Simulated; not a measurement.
# Single-point calculation, with input and output: SiHCl2F

The run: single-point calculation of SiHCl2F. Method and program: RKS wB97X-V/def2-TZVPP.

The geometry comes from this level: PBE0-D4/def2-TZVP.

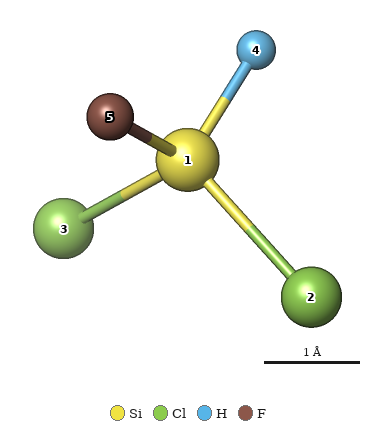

**Figure 1.** The input geometry (ball-and-stick view, seen at a tilt; atoms are numbered from 1 in the order of the input). Bond lengths as drawn: Cl–Si 2.02 Å, F–Si 1.58 Å and H–Si 1.47 Å.

**Input file**
```yaml
crystal:
  periodic: [false, false, false]
  atoms:
    - {symbol: Si, position_ang: [-1.039285, 0.347101, -0.167023]}
    - {symbol: Cl, position_ang: [-0.624004, -0.931582, -1.679662]}
    - {symbol: Cl, position_ang: [-1.056992, -0.640401, 1.599356]}
    - {symbol: H, position_ang: [-2.329508, 1.007240, -0.396015]}
    - {symbol: F, position_ang: [0.100657, 1.441465, -0.113676]}
basis:
  gaussian: {orbitals: def2-TZVPP}
hamiltonian: {xc: {name: wB97X-V}}
```

Launched with:
```bash
dft run in.yaml --threads 4 --pin off --events-out ev --progress --plain --max-ram 9574MiB
```

**Log**
```
Functional definition: wB97X-V
  name "wB97X-V"
  cite "Mardirossian & Head-Gordon, Phys. Chem. Chem. Phys. 16, 9904 (2014) doi:10.1039/C3CP54374A"
  cite "Becke, J. Chem. Phys. 107, 8554 (1997) doi:10.1063/1.475007"
  cite "Vydrov & Van Voorhis, J. Chem. Phys. 133, 244103 (2010) doi:10.1063/1.3521275"
  parameter omega = 0.3/bohr
  parameter cx = 0.167
  parameter cx1 = 0.603
  parameter cx2 = 1.194
  parameter css0 = 0.556
  parameter css1 = -0.257
  parameter cos0 = 1.219
  parameter cos1 = -1.850
  parameter b = 6.0
  parameter c = 0.01
  exchange = spin_sum(e_x_unif_sr(omega)*poly(b97_u_x, 1 - cx, cx1, cx2)) + cx*exact_x_sr(omega) + exact_x_lr(omega)
  correlation = spin_sum(e_c_pw_same_spin*poly(b97_u_same, css0, css1))
      + integral(e_c_pw_opposite_spin*poly(b97_u_opposite, cos0, cos1)) + vv10(b, c)
1126 factors; their error is unknown
182 factors; integrals over basis functions are off by at most 3.1e-5 eV
mean field evaluation 1: about -35655.3434 eV, gradient 3.3e1 eV
mean field evaluation 2: about -35655.2939 eV, gradient 3.8e1 eV
mean field evaluation 4: about -35657.1274 eV, gradient 1.2e0 eV
mean field evaluation 8: about -35657.1855 eV, gradient 1.2e-1 eV
mean field evaluation 16: about -35657.1856 eV, gradient 6.8e-5 eV
mean field -35657.18555270 eV, -1310.3773997533 hartree, gradient 6.8e-5 eV, S^2 0.000000; 0 other end points of the search recorded, 0 dependent functions left out
reference -35657.18555115 eV, -1310.3773996963 hartree; 29, 29 occupied and 142, 142 virtual orbitals, 1126 factors
Total energy: -35657.18555115 eV, -1310.3773996963 hartree
```

**Key numbers**

| quantity | value |
| --- | --- |
| outcome | converged |
| total energy | −35657.1856 eV |
| SCF solution under orbital rotations | stable |
| hardware | 4 threads of Arm Neoverse V2, 23 GiB of memory available, shared host |
| wall time | 3.7 s (CPU time 14 s) |
| peak memory | 0.49 GiB |
